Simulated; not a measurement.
# TiH (doublet): trial inputs and their diagnosis at distance Ti1–H2 = 2.461 Å

4 inputs are run for TiH (doublet) as typed; the log has to tell whether the result can be used and what must change.

Method: the settings change from run to run; program: unnamed code, Gaussian basis.

52 further runs of the same task are left out: 33 for a known fault of the program, 12 that didn't finish, 7 set aside as unsound or not needed. Runs told in other sessions of the task aren't counted.

## Step 1: The geometry

The geometry derives from a PBE0/def2-TZVP stationary point (not a proven minimum). One bond is set to the value named and the two fragments are kept rigid.

2 atoms, charge 0, spin multiplicity 2.

Atoms are counted from 1 here; the program's logs count them from 0.

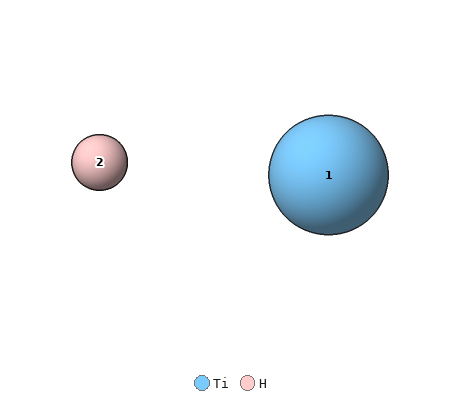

The geometry (titanium blue, hydrogen pink); atoms are numbered from 1 in the order of the file.

## Step 2: Try 1

in.yaml

```yaml
crystal:
  periodic: [false, false, false]
  atoms:
    - {symbol: Ti, position_ang: [0.000000, 0.000000, 0.000000]}
    - {symbol: H, position_ang: [0.000000, 0.000000, 2.461000]}
basis:
  gaussian: {orbitals: STO-3G, fitting: {mean_field: def2-universal-jkfit}}
magnetization: {spin_polarized: false, initial_magnetization: 1}
correlation: {active_space: {window: {electrons: 1, orbitals: 3}, states: [{multiplicity: 2, weights: [1, 0.5, 1, 1]}]}}
```

Run with:

```console
$ dft run in.yaml --threads 1 --pin off --events-out ev --progress --plain --max-ram 2393MiB
```

Standard output:

```text
Functional definition: HF
  name "HF"
  cite "Fock, Z. Phys. 61, 126 (1930) doi:10.1007/BF01340294"
  parent pbe
  exchange = exact_x
  correlation = 0
282 factors; integrals over basis functions are off by at most 1.1e-2 eV
mean field evaluation 1: about -22855.9865 eV, gradient 1.8e1 eV
mean field evaluation 2: about -22858.7994 eV, gradient 3.3e0 eV
mean field evaluation 4: about -22858.9016 eV, gradient 5.6e-1 eV
mean field evaluation 8: about -22858.9546 eV, gradient 3.6e-1 eV
mean field evaluation 16: about -22859.2188 eV, gradient 6.5e-3 eV
mean field evaluation 32: about -22858.7826 eV, gradient 2.1e-1 eV
mean field evaluation 64: about -22856.2556 eV, gradient 2.3e0 eV
mean field -22859.21878580 eV, -840.0607958430 hartree, gradient 2.4e-6 eV, S^2 0.750000; 15 other end points of the search recorded, 0 dependent functions left out
reference -22859.21878580 eV, -840.0607958430 hartree; 12, 11 occupied and 7, 8 virtual orbitals, 282 factors
Error: 4 states are sought, and the space of determinants holds 3 states of this symmetry and spin
```

Wall time 0.42 s (1 thread of Arm Neoverse V1, shared host).

What is wrong: The run stopped with an error. It says: «4 states are sought, and the space of determinants holds 3 states of this symmetry and spin». Cure: ask for fewer states or enlarge the space.

## Step 3: Try 2

in.yaml

```yaml
crystal:
  periodic: [false, false, false]
  atoms:
    - {symbol: Ti, position_ang: [0.000000, 0.000000, 0.000000]}
    - {symbol: H, position_ang: [0.000000, 0.000000, 2.461000]}
basis:
  gaussian: {orbitals: def2-SVP}
magnetization: {spin_polarized: false, initial_magnetization: 1}
correlation: {active_space: {window: {electrons: 5, orbitals: 3}, fixed_orbitals: true}}
scf: {max_iter: 3}
output: {forces: true}
```

The command is unchanged.

Standard output:

```text
Error: invalid value for `basis.gaussian`: such a run doesn't read scf.max_iter; remove what it names
```

Run time: 0.03 s. Hardware: 1 thread of Arm Neoverse V1, shared host.

**Diagnosis.** The run was refused. The input holds a key that the program doesn't read here. To mend it, remove it or spell it as the reference does.

## Step 4: Try 3

in.yaml

```yaml
crystal:
  periodic: [false, false, false]
  atoms:
    - {symbol: Ti, position_ang: [0.000000, 0.000000, 0.000000]}
    - {symbol: H, position_ang: [0.000000, 0.000000, 2.461000]}
basis:
  gaussian: {orbitals: STO-3G}
magnetization: {spin_polarized: true, initial_magnetization: 1}
correlation: {method: ccsd_t, electrons: all}
scf: {max_iter: 3}
```

The command is unchanged.

Standard output:

```text
Error: invalid value for `basis.gaussian`: such a run doesn't read scf.max_iter; remove what it names
```

Run time: 0.03 s. Hardware: 1 thread of Arm Neoverse V1, shared host.

What is wrong: The run was refused. The input holds a key that the program doesn't read here. Cure: remove it or spell it as the reference does.

[end of part 1 of 2]
